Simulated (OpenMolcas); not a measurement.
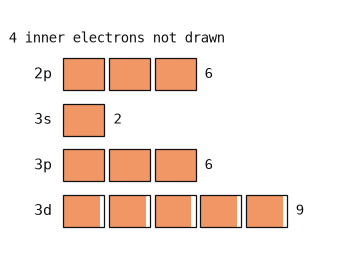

*The outer shells of the leading configuration of the lowest level: a box for each of the 2l + 1 orbitals, shaded by the share of the shell that is filled, with the electron count at the right.*

**Cu²⁺: multiconfigurational calculation**

System: Cu²⁺, among 4 point charges of −2 e at 1.8 Å, tetrahedron (Td), whose field is part of the energies.
Method: state-averaged SS-CASPT2, IPEA shift 0.25, imaginary shift 0.1 hartree, closed shells 3s 3p correlated, active space 9 electrons in the shell 3d, basis ANO-RCC-VTZP, DKH2 scalar Hamiltonian, spin-orbit coupling by RASSI with atomic mean-field integrals (OpenMolcas).

Results in brief:

```
                                 quantity                                                                 value
                                  outcome                                                             converged
      energy of the lowest spin-free term                                                   −1657.69420 hartree
    energy of the lowest spin-orbit level                                                   −1657.69791 hartree
                CASPT2 correlation energy                                                       −0.7289 hartree
largest spread among components of a term                                                              9.6 cm⁻¹
                  lowest reference weight                                                                 0.928
                                 hardware  1 thread of Arm Neoverse V2, 24 GiB of memory available, shared host
                                wall time                                                                 1.1 s
```

Notes:

To bear in mind: point charges lack covalency, field too small at true ligand charges.

The input:
```
&GATEWAY
Coord
1

Cu 0.0 0.0 0.0
Basis=ANO-RCC-VTZP
Group=NoSym
NoMove
AngMom=0.0 0.0 0.0
AMFI
XField
4 Angstrom 0
1.039230 1.039230 1.039230 -2.000000
1.039230 -1.039230 -1.039230 -2.000000
-1.039230 1.039230 -1.039230 -2.000000
-1.039230 -1.039230 1.039230 -2.000000
&SEWARD
&RASSCF
FileOrb=start.orb
Symmetry=1
Spin=2
nActEl=9 0 0
Inactive=9
Ras2=5
CIRoot=5 5 1
SDav=5
CIMx=300
Iter=120 100
PrWF=0.3
OrbListing=Nothing
MaxOrb=0
>>> COPY $Project.JobIph JOB001
&RASSI
NrOfJobIphs=1 5
1 2 3 4 5
IphNames
JOB001
EJob
SpinOrbit
DIPRint=1.0
SOCoupling=1000.0
Subsets=2
Property=9
'ANGMOM' 1 'ANGMOM' 2 'ANGMOM' 3 'MLTPL  1' 1 'MLTPL  1' 2 'MLTPL  1' 3
'AMFI' 1 'AMFI' 2 'AMFI' 3
SOProperty=3
'ANGMOM' 1 'ANGMOM' 2 'ANGMOM' 3
>>> COPY JOB001 $Project.JobIph
&CASPT2
Multistate=5 1 2 3 4 5
NoMult
Frozen=5
IPEA=0.25
Imaginary=0.1
MaxIter=60
WThr=0.0 0.3 0.05
PrWF=0.5
NoMix
```

The file start.orb holds starting orbitals from an earlier step. A driver script formed the levels outside the program, from RASSI's spin-orbit matrix and the CASPT2 energies (for multi-state variants, the effective Hamiltonian), averaged over the components of each term or state. The log and the time are those of the CASPT2 step.

Run as:
```bash
OMP_NUM_THREADS=1 MOLCAS_MEM=1689 MOLCAS_PROJECT=a pymolcas a.inp > a.log  # once for each step of the input, in one work folder
```

Output (extracts):
```
--- CASPT2 ---
Orbital specifications:
      -----------------------

      Symmetry species                           1
                                                 a
      Frozen orbitals                            5
      Inactive orbitals                          4
      Active orbitals                            5
      Secondary orbitals                        45
      Deleted orbitals                           0
      Number of basis functions                 59
Type of calculation                        SS-CASPT2
      Fock operator                              state-specific
      IPEA shift                                 0.25
      Real shift                                 0.00
      Imaginary shift                            0.10
      The input orbitals will be transformed to quasi-canonical
Reference energy:       -1656.9653420585
      E2 (Non-variational):      -0.7287157150
      Shift correction:          -0.0001551434
      E2 (Variational):          -0.7288708583
      Total energy:           -1657.6942129168
      Residual norm:              0.0000002042
      Reference weight:           0.92798
      Contributions to the CASPT2 correlation energy
      Active & Virtual Only:         -0.3584556707
      One Inactive Excited:          -0.2848959006
      Two Inactive Excited:          -0.0853641437
Reference energy:       -1656.9653420585
      E2 (Non-variational):      -0.7286712701
      Shift correction:          -0.0001558912
      E2 (Variational):          -0.7288271613
      Total energy:           -1657.6941692198
      Residual norm:              0.0000002034
      Reference weight:           0.92796
      Contributions to the CASPT2 correlation energy
      Active & Virtual Only:         -0.3584624253
      One Inactive Excited:          -0.2848491257
      Two Inactive Excited:          -0.0853597192
::    CASPT2 Root  1     Total energy:  -1657.69421292
::    CASPT2 Root  2     Total energy:  -1657.69416922
::    CASPT2 Root  3     Total energy:  -1657.69421034
::    CASPT2 Root  4     Total energy:  -1657.68619695
::    CASPT2 Root  5     Total energy:  -1657.68620137
```

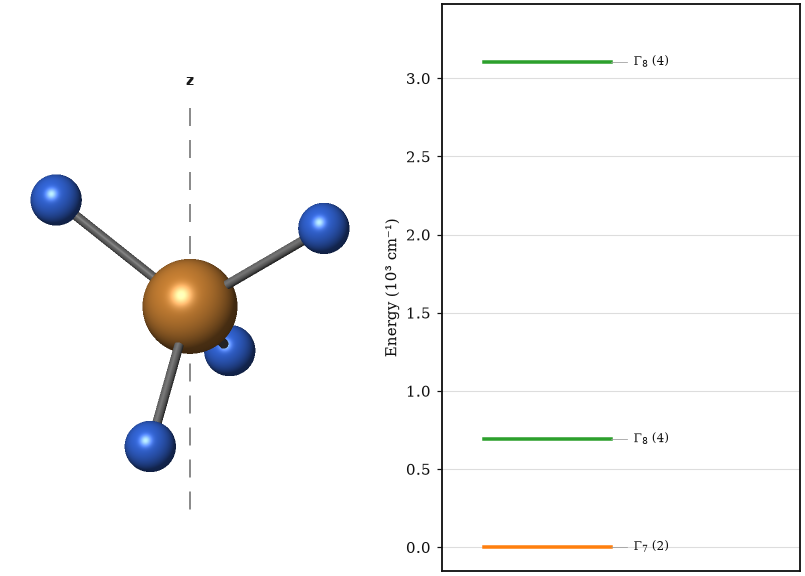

*Cu²⁺ (3d⁹) among 4 point charges of −2 e at 1.8 Å, arranged as: tetrahedron (Td), with its levels. Labels give the representation in O, Td, D4 or D3 as the site allows (double group for half-integer spin) where it could be assigned and, in brackets, the degeneracy; spin-free states, where drawn, share the zero of the spin-orbit levels.*

The ground level is Γ₇, a Kramers doublet, 100 % from states of spin multiplicity 2. Its principal g values are 1.99, 1.99 and 1.99, isotropic. The next level lies at 690 cm⁻¹ (Γ₈).
